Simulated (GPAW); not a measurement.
# NH₄Br: electron bands

NH₄Br (space group P4̄3m, No. 215); a = 4.000 Å. The bands below were computed with LDA in GPAW (a plane-wave cutoff of 600 eV). Dots are the computed points. Zero is the top of the valence band.

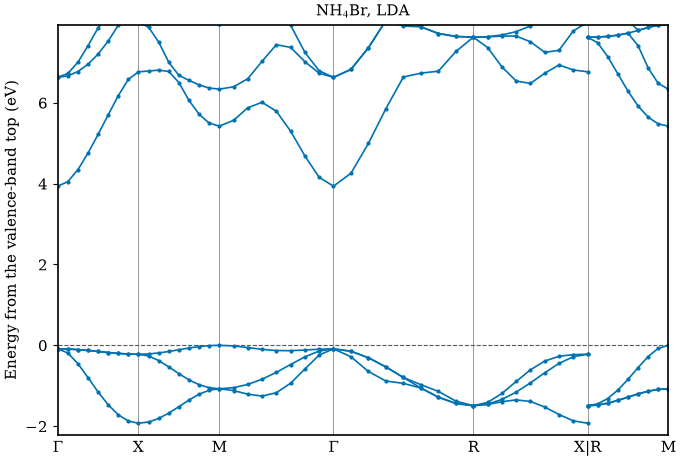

Along this path the valence-band top lies at M and the conduction-band bottom at Γ. That makes an indirect gap of 3.94 eV. Vertical transitions start at 4.02 eV, at Γ. The uppermost set of filled bands, three in number, spans 1.9 eV on these lines. LDA as a rule gives too small a gap, so the measured one is probably larger. Spin–orbit coupling isn't included.

Measured cost of this study's runs, whether or not they are used above (GPAW, LDA, H4BrN, 6 atoms, cutoff 600 eV), all on 4 MPI ranks of Arm Neoverse V1, shared host:

| run | k-mesh | wall time |
| --- | --- | --- |
| SCF | 6×6×6 | 6 s |
| bands | – | 8.4 s |

Each time is that of one step. Some steps read the files of earlier runs, which need not all be listed here.
